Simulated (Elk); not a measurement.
# CsI (Fm-3m): optical spectra by all-electron TDDFT kernels and BSE

Wanted: ε₂ and ε(0) of CsI (Fm-3m) at five levels, with cost.

Main program and level: Elk 11.2.3 (patched build); LDA with a scissors shift, linear response and BSE, all-electron APW+lo.

## 1. The starting structure

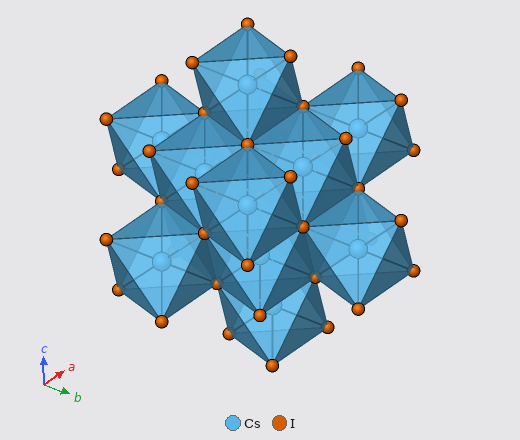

The starting structure, seen from a free direction (caesium blue, iodine orange). This picture shows the conventional cell, with its axes. Some periodic images of atoms are drawn too.

As a file:

```cif
data_structure
_symmetry_space_group_name_H-M 'P 1'
_symmetry_Int_Tables_number 1
_cell_length_a 5.5226
_cell_length_b 5.5226
_cell_length_c 5.5226
_cell_angle_alpha 60.000
_cell_angle_beta 60.000
_cell_angle_gamma 60.000
_cell_volume 119.10
loop_
_atom_site_label
_atom_site_type_symbol
_atom_site_fract_x
_atom_site_fract_y
_atom_site_fract_z
_atom_site_occupancy
Cs1 Cs 0.00000 0.00000 0.00000 1
I2 I 0.50000 0.50000 0.50000 1
```

The cell and positions are those that the Materials Project relaxed with its own functionals (PBE, PBE+U or r2SCAN), kept fixed. This is not the form that CsI usually takes at ambient conditions. Spin-orbit coupling is left out unless a step names it.

## 2. Ground state

File elk.in:

```
tasks
  0

xctype
  3

rgkmax
  8.5

gmaxvr
  18.0

lmaxapw
  10

lmaxo
  8

nxlo
  2

lorbcnd
  .true.

autolinengy
  .true.

tshift
  .false.

ngridk
  4 4 4

swidth
  0.0005

maxscl
  80

sppath
  './'

avec
  -0.0000000000 7.3795340607 7.3795340607
  7.3795340607 0.0000000000 7.3795340607
  7.3795340607 7.3795340607 0.0000000000

atoms
  2
  'Cs.in'
  1
  0.0000000000 0.0000000000 0.0000000000
  'I.in'
  1
  0.5000000000 0.5000000000 0.5000000000
```

The run is started by

```sh
> OMP_NUM_THREADS=4 elk > log
```

Numbers of over 12 decimals in the logs are rounded to 6 here.

Log:

```text
┌─────────────────────────┐
│ Elk code version 11.2.3 │
└─────────────────────────┘

All units are atomic (Hartree, Bohr, etc.)

┌─────────────────────────────────────────────────┐
│ Ground-state run starting from atomic densities │
└─────────────────────────────────────────────────┘

Lattice vectors :
  -0.000000000       7.379534061       7.379534061
   7.379534061       0.000000000       7.379534061
   7.379534061       7.379534061       0.000000000

Reciprocal lattice vectors :
 -0.4257169393      0.4257169393      0.4257169393
  0.4257169393     -0.4257169393      0.4257169393
  0.4257169393      0.4257169393     -0.4257169393

Unit cell volume      :    803.7422910
Brillouin zone volume :   0.3086190888

Muffin-tin inner radius fraction :   0.1000000000E-01

Nuclei treated as point charges

Species : 1 (Cs)
 parameters loaded from : Cs.in
 name : caesium
 nuclear charge    :   -55.00000000
 electronic charge :    55.00000000
 atomic mass :    242271.8146
 muffin-tin radius :    2.800000000
 number of radial points in muffin-tin :    697
 inner part over the whole radius :   0.9860525787E-02
 number on inner part of muffin-tin    :    498
 approximate nuclear radius :   0.9115647269E-04
 number of mesh points to nuclear radius :    252
 atomic positions (lattice), magnetic fields (Cartesian) :
  1 :   0.00000000  0.00000000  0.00000000    0.00000000  0.00000000  0.00000000

Species : 2 (I)
 parameters loaded from : I.in
 name : iodine
 nuclear charge    :   -53.00000000
 electronic charge :    53.00000000
 atomic mass :    231332.6972
 muffin-tin radius :    2.600000000
 number of radial points in muffin-tin :    597
 inner part over the whole radius :   0.9964907323E-02
 number on inner part of muffin-tin    :    426
 approximate nuclear radius :   0.9002358621E-04
 number of mesh points to nuclear radius :    216
 atomic positions (lattice), magnetic fields (Cartesian) :
  1 :   0.50000000  0.50000000  0.50000000    0.00000000  0.00000000  0.00000000

Total number of atoms per unit cell :    2
Total muffin-tin volume :    165.5744992
 ratio of muffin-tin to unit cell volume :   0.2060044632

Spin treatment :
 spin-unpolarised

Number of Bravais lattice symmetries :   48
Number of crystal symmetries         :   48
Crystal has inversion symmetry
Real symmetric eigensolver will be used

k-point grid :      4     4     4
k-point offset :    0.000000000       0.000000000       0.000000000
k-point set is reduced with full crystal symmetry group
Total number of k-points :        8

Muffin-tin radius times maximum |G+k| :    8.500000000
 using average radius
Maximum |G+k| for APW functions       :    3.148148148
Maximum (1/2)|G+k|²                   :    4.955418381
Maximum |G| for potential and density :    18.00000000
Constant for pseudocharge density :   13
 order of it for each species :   20  20
[...]
sum of occupied eigenvalues :     -9129.3871204856
 electron kinetic            :      15823.589366823
 core electron kinetic       :      15393.219798453
 Coulomb                     :     -30359.199818324
 Coulomb potential           :     -24461.553227162
 nuclear-nuclear             :     -1121.3861128212
 electron-nuclear            :     -34026.091975252
 Hartree                     :      4788.2782697494
 Madelung                    :     -18128.423204742
 xc potential                :     -491.42326014661
 exchange                    :     -352.03771507510
 correlation                 :     -10.407254990650
 electron entropic           :    -0.11083621083988E-11
 total energy                :     -14898.055421566

Difference between fixed linearisation and Fermi energies (dlefe) :  -0.1576107036

Density of states at Fermi energy :   0.2000127108E-06
 (states/Hartree/unit cell)

Estimated indirect band gap :   0.1479895212
 from k-point 1 to k-point 1
Estimated direct band gap   :   0.1479895212
 at k-point 1

Charges :
 core                        :    72.00000000
 valence                     :    36.00000000
 interstitial                :    3.932285107
 muffin-tins (core leakage)
  species : 1 (Cs)
   atom 1                    :    52.95368753     (  0.8931695696E-05)
  species : 2 (I)
   atom 1                    :    51.11402736     (  0.2005318774E-03)
 total in muffin-tins        :    104.0677149
 total calculated charge     :    107.9997823
 total charge                :    108.0000000
 error                       :   0.2177220635E-03

[... loops left out ...]

┌──────────────────┐
│ Loop number : 15 │
└──────────────────┘

Energies :
 Fermi                       :     0.12744751158460E-01
 sum of occupied eigenvalues :     -9119.4787042310
 electron kinetic            :      15824.213723810
 core electron kinetic       :      15393.781113434
 Coulomb                     :     -30359.399689294
 Coulomb potential           :     -24462.984915449
 nuclear-nuclear             :     -1121.3861128212
 electron-nuclear            :     -34025.094803421
 Hartree                     :      4787.0812269483
 Madelung                    :     -18127.907231570
 xc potential                :     -480.70751259282
 exchange                    :     -352.00641665820
 correlation                 :     -10.404703135963
 electron entropic           :    -0.10913106038483E-11
 total energy                :     -14897.597085278

Difference between fixed linearisation and Fermi energies (dlefe) :  -0.1741281534

Density of states at Fermi energy :   0.2000232684E-06
 (states/Hartree/unit cell)

Estimated indirect band gap :   0.1300178166
 from k-point 1 to k-point 1
Estimated direct band gap   :   0.1300178166
 at k-point 1

Charges :
 core                        :    72.00000000
 valence                     :    36.00000000
 interstitial                :    4.043519861
 muffin-tins (core leakage)
  species : 1 (Cs)
   atom 1                    :    52.99794041     (  0.8729761660E-05)
  species : 2 (I)
   atom 1                    :    50.95853973     (  0.1979916181E-03)
 total in muffin-tins        :    103.9564801
 total calculated charge     :    107.9997851
 total charge                :    108.0000000
 error                       :   0.2149441962E-03

┌──────────────────────────────┐
│ Self-consistent loop stopped │
└──────────────────────────────┘

Warning : core states of species 2 leak from the muffin-tin :   0.1979916181E-03

Wrote STATE.OUT
```

The job ended after 12 s (4 threads of Arm Neoverse V1, shared host; peak memory 0.29 GiB).

Gap 3.54 eV, least direct gap 3.54 eV on this mesh.

## 3. TB09 potential

The TB09 potential is fitted to give wider gaps than a GGA at the cost of a density functional; the difference of the two least direct gaps sets the scissors shift.

elk.in: that of step 2 with these lines changed.

```diff
@@ -4,3 +4,3 @@
 xctype
-  3
+  100 208 12
 
@@ -18,9 +18,3 @@
 
-nxlo
-  2
-
 lorbcnd
-  .true.
-
-autolinengy
   .true.
@@ -37,3 +31,12 @@
 maxscl
-  80
+  35
+
+mixtype
+  3
+
+epspot
+  1.e-5
+
+epsengy
+  1.0
```

The run is started by

```sh
> OMP_NUM_THREADS=4 elk > log
```

Log:

```text
┌─────────────────────────┐
│ Elk code version 11.2.3 │
└─────────────────────────┘

All units are atomic (Hartree, Bohr, etc.)

┌─────────────────────────────────────────────────┐
│ Ground-state run starting from atomic densities │
└─────────────────────────────────────────────────┘

Lattice vectors :
  -0.000000000       7.379534061       7.379534061
   7.379534061       0.000000000       7.379534061
   7.379534061       7.379534061       0.000000000

Reciprocal lattice vectors :
 -0.4257169393      0.4257169393      0.4257169393
[...]
muffin-tins (core leakage)
  species : 1 (Cs)
   atom 1                    :    53.10133873     (  0.1126623400E-04)
  species : 2 (I)
   atom 1                    :    51.08415779     (  0.1920866504E-03)
 total in muffin-tins        :    104.1854965
 total calculated charge     :    107.9997878
 total charge                :    108.0000000
 error                       :   0.2121675632E-03

Tran-Blaha '09 constant c :    1.296141024

┌──────────────────────────────┐
│ Self-consistent loop stopped │
└──────────────────────────────┘

Warning : core states of species 2 leak from the muffin-tin :   0.1920866504E-03

Wrote STATE.OUT
[key lines of the parts left out:]
total energy                :     -14534.655362091
```

The job ended after 61 s (4 threads; peak memory 0.38 GiB).

Gap 5.81 eV, least direct gap 5.81 eV on this mesh. The potential's own target was not met, but the gap had settled. The shift taken is 2.268 eV.

## 4. Shifted mesh for spectra

Spectra converge faster on a mesh shifted off the symmetry points, so the states are solved again there.

elk.in: that of step 3 with these lines changed.

```diff
@@ -4,3 +4,3 @@
 xctype
-  100 208 12
+  3
 
@@ -18,3 +18,9 @@
 
+nxlo
+  2
+
 lorbcnd
+  .true.
+
+autolinengy
   .true.
@@ -25,3 +31,3 @@
 ngridk
-  4 4 4
+  2 2 2
 
@@ -31,12 +37,9 @@
 maxscl
-  35
+  80
 
-mixtype
-  3
+vkloff
+  0.05 0.15 0.25
 
-epspot
-  1.e-5
-
-epsengy
-  1.0
+nempty
+  10
```

The run is started by

```sh
> OMP_NUM_THREADS=4 elk > log
```

Log:

```text
┌─────────────────────────┐
│ Elk code version 11.2.3 │
└─────────────────────────┘

All units are atomic (Hartree, Bohr, etc.)

┌─────────────────────────────────────────────────┐
│ Ground-state run starting from atomic densities │
└─────────────────────────────────────────────────┘

Lattice vectors :
  -0.000000000       7.379534061       7.379534061
   7.379534061       0.000000000       7.379534061
   7.379534061       7.379534061       0.000000000

Reciprocal lattice vectors :
 -0.4257169393      0.4257169393      0.4257169393
[...]
interstitial                :    4.038846329
 muffin-tins (core leakage)
  species : 1 (Cs)
   atom 1                    :    52.99767215     (  0.8728448059E-05)
  species : 2 (I)
   atom 1                    :    50.96348152     (  0.1980893544E-03)
 total in muffin-tins        :    103.9611537
 total calculated charge     :    107.9997867
 total charge                :    108.0000000
 error                       :   0.2132975442E-03

┌──────────────────────────────┐
│ Self-consistent loop stopped │
└──────────────────────────────┘

Warning : core states of species 2 leak from the muffin-tin :   0.1980893544E-03

Wrote STATE.OUT
[key lines of the parts left out:]
total energy                :     -14897.596138955
```

The job ended after 12 s (4 threads; peak memory 0.29 GiB).

Gap 3.79 eV, least direct gap 3.79 eV on this mesh.

## 5. Independent particles

The simplest spectrum: a sum over transitions, no local fields.

elk.in: that of step 4 with these lines changed.

```diff
@@ -1,3 +1,4 @@
 tasks
-  0
+  120
+  121
 
@@ -33,8 +34,2 @@
 
-swidth
-  0.0005
-
-maxscl
-  80
-
 vkloff
@@ -44,2 +39,20 @@
   10
+
+swidth
+  0.00551
+
+scissor
+  0.08334
+
+gmaxrf
+  2.5
+
+wplot
+  296 100 0
+  0.0 0.5441
+
+optcomp
+  1 1
+  2 2
+  3 3
```

The run is started by

```sh
> OMP_NUM_THREADS=4 elk > log
```

Log:

```text
┌─────────────────────────────────┐
│ Elk code version 11.2.3 started │
└─────────────────────────────────┘

┌────────────────────┐
│ Current task : 120 │
└────────────────────┘

Info(genpmat): 1 of 8 k-points
Info(genpmat): 2 of 8 k-points
[... further progress lines ...]

Info(writepmat):
 momentum matrix elements written to file PMAT.OUT

┌────────────────────┐
│ Current task : 121 │
└────────────────────┘
Info(dielectric): 1 of 8 k-points
Info(dielectric): 2 of 8 k-points
[... further progress lines ...]

Info(dielectric):
 dielectric tensor written to EPSILON_ij.OUT
 optical conductivity written to SIGMA_ij.OUT
 for components
  i = 1, j = 1
  i = 2, j = 2
  i = 3, j = 3

┌──────────────────┐
│ Elk code stopped │
└──────────────────┘
```

Run time: 1.5 s. Hardware: 4 threads; peak memory 0.22 GiB; 4.6 s of CPU time.

ε(0) = 2.75, tallest peak 6.97 at 8.10 eV.

## 6. RPA with local fields

Local fields come in through the Hartree kernel.

elk.in: that of step 5 with these lines changed.

```diff
@@ -1,4 +1,3 @@
 tasks
-  120
-  121
+  320
 
@@ -47,3 +46,3 @@
 gmaxrf
-  2.5
+  1.5
 
@@ -57,2 +56,5 @@
   3 3
+
+fxctype
+  1
```

The run is started by

```sh
> OMP_NUM_THREADS=4 elk > log
```

Log:

```text
┌─────────────────────────────────┐
│ Elk code version 11.2.3 started │
└─────────────────────────────────┘

┌────────────────────┐
│ Current task : 320 │
└────────────────────┘
Info(tddftlr): 1 of 8 k-points
Info(tddftlr): 2 of 8 k-points
[... further progress lines ...]

Info(tddftlr):
 Dielectric tensor written to EPSILON_TDDFT_ij.OUT
 Inverse written to EPSINV_TDDFT_ij.OUT
 Macroscopic part written to EPSM_TDDFT_ij.OUT
 for components
  i = 1, j = 1
  i = 2, j = 2
  i = 3, j = 3

 Faraday angle parameters Δδ and Δβ written to FARADAY.OUT
 MOKE Kerr angle written to KERR_TDDFT.OUT
 Magnetic linear dichroism (MLD) spectrum written to MLD.OUT

 Note that the q-vector is zero and therefore the head of the
 tensor is a 3 × 3 matrix and the wings are 3 × ngrf matrices

┌──────────────────┐
│ Elk code stopped │
└──────────────────┘
```

It took 4 s on 4 threads; peak memory 0.32 GiB; 14 s of CPU time.

ε(0) = 2.37, tallest peak 5.32 at 8.25 eV.

## 7. Bootstrap kernel

The bootstrap kernel is long-ranged and tied to the screening, and can bind an exciton.

elk.in: that of step 6 with these lines changed.

```diff
@@ -58,3 +58,3 @@
 fxctype
-  1
+  210
```

The run is started by

```sh
> OMP_NUM_THREADS=4 elk > log
```

Log:

```text
┌─────────────────────────────────┐
│ Elk code version 11.2.3 started │
└─────────────────────────────────┘

┌────────────────────┐
│ Current task : 320 │
└────────────────────┘
Info(tddftlr): 1 of 8 k-points
Info(tddftlr): 2 of 8 k-points
[... further progress lines ...]
Info(tddftlr): done 10 bootstrap iterations
 head of matrix v⁻¹⸍² f_xc v⁻¹⸍² :   0.2515831971
  multiplied by -4π gives α :   -3.161487695

Info(tddftlr):
 Dielectric tensor written to EPSILON_TDDFT_ij.OUT
 Inverse written to EPSINV_TDDFT_ij.OUT
 Macroscopic part written to EPSM_TDDFT_ij.OUT
 for components
  i = 1, j = 1
  i = 2, j = 2
  i = 3, j = 3

 Faraday angle parameters Δδ and Δβ written to FARADAY.OUT
 MOKE Kerr angle written to KERR_TDDFT.OUT
 Magnetic linear dichroism (MLD) spectrum written to MLD.OUT

 Note that the q-vector is zero and therefore the head of the
 tensor is a 3 × 3 matrix and the wings are 3 × ngrf matrices

┌──────────────────┐
│ Elk code stopped │
└──────────────────┘
```

It took 6.1 s on 4 threads; peak memory 0.32 GiB.

ε(0) = 2.76, tallest peak 6.99 at 7.90 eV.

## 8. Adiabatic LDA kernel

A local kernel lacks the 1/q² term that binds excitons in a solid.

elk.in: that of step 7 with these lines changed.

```diff
@@ -58,3 +58,3 @@
 fxctype
-  210
+  3
```

The run is started by

```sh
> OMP_NUM_THREADS=4 elk > log
```

Log:

```text
┌─────────────────────────────────┐
│ Elk code version 11.2.3 started │
└─────────────────────────────────┘

┌────────────────────┐
│ Current task : 320 │
└────────────────────┘
Info(tddftlr): 1 of 8 k-points
Info(tddftlr): 2 of 8 k-points
[... further progress lines ...]

Info(tddftlr):
 Dielectric tensor written to EPSILON_TDDFT_ij.OUT
 Inverse written to EPSINV_TDDFT_ij.OUT
 Macroscopic part written to EPSM_TDDFT_ij.OUT
 for components
  i = 1, j = 1
  i = 2, j = 2
  i = 3, j = 3

 Faraday angle parameters Δδ and Δβ written to FARADAY.OUT
 MOKE Kerr angle written to KERR_TDDFT.OUT
 Magnetic linear dichroism (MLD) spectrum written to MLD.OUT

 Note that the q-vector is zero and therefore the head of the
 tensor is a 3 × 3 matrix and the wings are 3 × ngrf matrices

┌──────────────────┐
│ Elk code stopped │
└──────────────────┘
```

It took 10 s on 4 threads; peak memory 0.32 GiB; 20 s of CPU time.

ε(0) = 2.50, tallest peak 5.18 at 8.05 eV.

## 9. Inverse dielectric matrix

The static inverse dielectric matrix screens the electron-hole attraction in the next steps.

elk.in: that of step 8 with these lines changed.

```diff
@@ -1,3 +1,3 @@
 tasks
-  320
+  180
 
@@ -46,3 +46,3 @@
 gmaxrf
-  1.5
+  2.5
 
@@ -56,5 +56,2 @@
   3 3
-
-fxctype
-  3
```

The run is started by

```sh
> OMP_NUM_THREADS=4 elk > log
```

Log:

```text
┌─────────────────────────────────┐
│ Elk code version 11.2.3 started │
└─────────────────────────────────┘

┌────────────────────┐
│ Current task : 180 │
└────────────────────┘

Info(epsinv): 1 of 3 q-points
Info(epsinv): 2 of 3 q-points
Info(epsinv): 3 of 3 q-points

Info(writeepsinv):
 inverse RPA dielectric function, ϵ⁻¹(G,G',q,w), written to EPSINV.OUT

┌──────────────────┐
│ Elk code stopped │
└──────────────────┘
```

The job ended after 14 s (4 threads; peak memory 0.25 GiB).

## 10. BSE

Light makes an electron and a hole together. The Bethe-Salpeter equation adds their screened attraction and their exchange, in a window of bands around the gap.

elk.in: that of step 9 with these lines changed.

```diff
@@ -1,3 +1,5 @@
 tasks
-  180
+  185
+  186
+  187
 
@@ -57,2 +59,8 @@
 
+nvbse
+  3
+
+ncbse
+  3
+
 sppath
```

The run is started by

```sh
> OMP_NUM_THREADS=4 elk > log
```

Log:

```text
┌─────────────────────────────────┐
│ Elk code version 11.2.3 started │
└─────────────────────────────────┘

┌────────────────────┐
│ Current task : 185 │
└────────────────────┘

Info(writehmlbse): setting up BSE Hamiltonian matrix
Info(hmlxbse): 1 of 8 k-points
Info(hmlxbse): 2 of 8 k-points
[... further progress lines ...]

Info(writehmlbse): BSE Hamiltonian matrix written to HMLBSE.OUT

┌────────────────────┐
│ Current task : 186 │
└────────────────────┘
Info(writeevbse): diagonalising the BSE Hamiltonian matrix

Info(writeevbse):
 BSE eigenvectors and eigenvalues written to EVBSE.OUT
 BSE eigenvalues written to EIGVAL_BSE.OUT

┌────────────────────┐
│ Current task : 187 │
└────────────────────┘

Info(dielectric_bse):
 dielectric tensor written to EPSILON_BSE_ij.OUT
 for components
  i = 1, j = 1
  i = 2, j = 2
  i = 3, j = 3

┌──────────────────┐
│ Elk code stopped │
└──────────────────┘
```

Elapsed: 3.6 s, on 4 threads; peak memory 0.26 GiB; 13 s of CPU time.

ε(0) = 2.07, tallest peak 5.56 at 4.50 eV; lowest state 4.468 eV.

The ε₂, BSE has structure finer than the step of the table below, so its rows give means over 1 eV, whole bins alone (the curve runs from 0 to 14.8 eV). Peaks (eV: height): 4.5: 5.56, 5.4: 3.35, 6.3: 3.92, 7.8: 1.85.

Broadening 0.15 eV; scissors 2.27 eV from TB09; shifted mesh; transition window only; mean of xx, yy and zz. Limits: finite bands, cutoff and mesh; coarse k mesh; exciton not shown settled in the k mesh. Table of ε₂, BSE by photon energy; means over each step:

```csv
photon energy (eV),"ε₂, BSE"
1,0.0124
2,0.0329
3,0.0944
4,1.35
5,2.68
6,2.03
7,1.84
8,1.04
9,0.114
10,0.0358
11,0.0194
12,0.0123
13,0.00849
14,0.00619
```

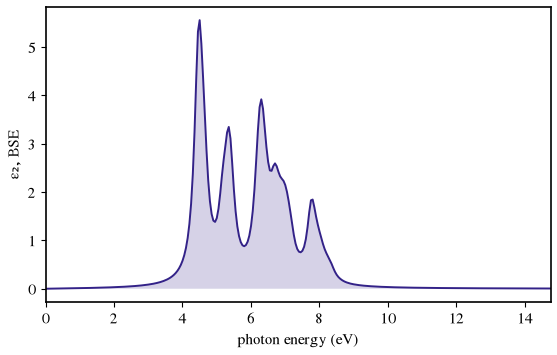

ε₂, BSE against photon energy.

## 11. BSE, triplet (no exchange term)

elk.in: that of step 10 with these lines changed.

```diff
@@ -65,2 +65,5 @@
 
+hxbse
+  .false.
+
 sppath
```

The run is started by

```sh
> OMP_NUM_THREADS=4 elk > log
```

Log:

```text
┌─────────────────────────────────┐
│ Elk code version 11.2.3 started │
└─────────────────────────────────┘

┌────────────────────┐
│ Current task : 185 │
└────────────────────┘

Info(writehmlbse): setting up BSE Hamiltonian matrix
Info(hmldbse): 1 of 8 k-points
Info(hmldbse): 3 of 8 k-points
[... further progress lines ...]

Info(writehmlbse): BSE Hamiltonian matrix written to HMLBSE.OUT

┌────────────────────┐
│ Current task : 186 │
└────────────────────┘
Info(writeevbse): diagonalising the BSE Hamiltonian matrix

Info(writeevbse):
 BSE eigenvectors and eigenvalues written to EVBSE.OUT
 BSE eigenvalues written to EIGVAL_BSE.OUT

┌────────────────────┐
│ Current task : 187 │
└────────────────────┘

Info(dielectric_bse):
 dielectric tensor written to EPSILON_BSE_ij.OUT
 for components
  i = 1, j = 1
  i = 2, j = 2
  i = 3, j = 3

┌──────────────────┐
│ Elk code stopped │
└──────────────────┘
```

The job ended after 3.2 s (4 threads; peak memory 0.25 GiB).

The lowest triplet lies at 4.380 eV; without spin-orbit coupling triplets are dark, so no spectrum is read.

(Continued in part 2 of 2.)

[Paths, hosts, dates, memory and timing lines, banners, echoed tables and standing remarks are left out of the program output.]

[Logs are printed without paths, hosts, clocks, repeated set-up lines and the standing remarks that a program may print on its own settings, such as how far it seeks lower states.]

[Runs of the session that timed out or met a known fault of the program may be left out.]

[Hosts, paths, dates, database ids (printed as entryN), source tags and the programs' standing remarks are cut or masked in the printed files.]
